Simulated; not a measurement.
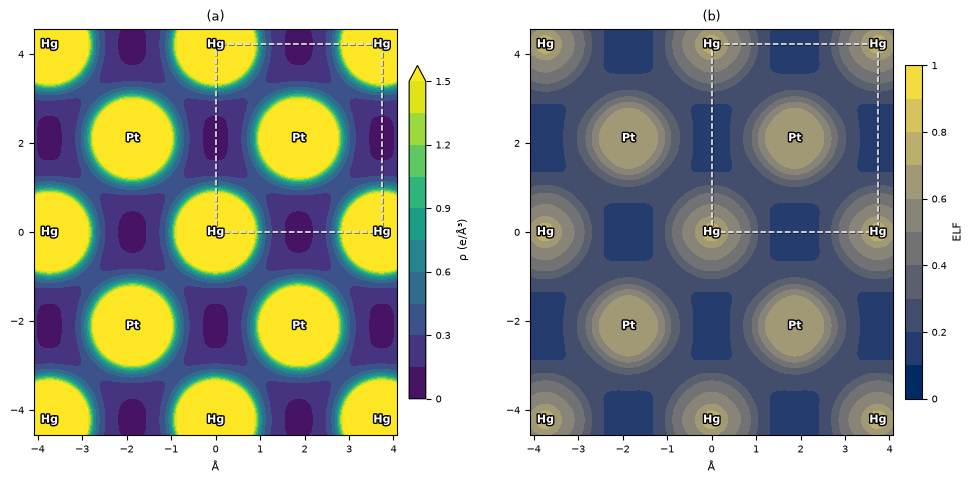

*HgPt. (a) valence charge density (pseudo); (b) ELF on the (11̄0) plane of the conventional cell.*

Space group P4/mmm.

These are results of DFT LDA, scalar-relativistic, plane waves, PAW, not measurements.

In a PAW calculation such maps are meaningful between the atoms, not at the nuclei.

### What does the map show?

The plane passes through Hg and Pt nuclei.
Hg–Pt (2.82 Å): ρ is about 0.33 e/Å³ halfway; the ELF is about 0.25 at the midpoint (no shared electron pair shows on this line).
Between the atoms the lowest density in this plane is 0.12 e/Å³.
The features right at Hg and Pt lie inside the PAW spheres, where the map follows smoothed inner orbitals and isn't to be read closely.

### Does the calculation make it a metal, or give it a gap?

It is metallic or semimetallic at this level of theory: no gap opens.

Run time: the LDA single point behind this (2 atoms in its input) took 11 s of wall time on one thread of Arm Neoverse V2, with a peak memory of 0.44 GiB. The host was shared, and the program was a development build.
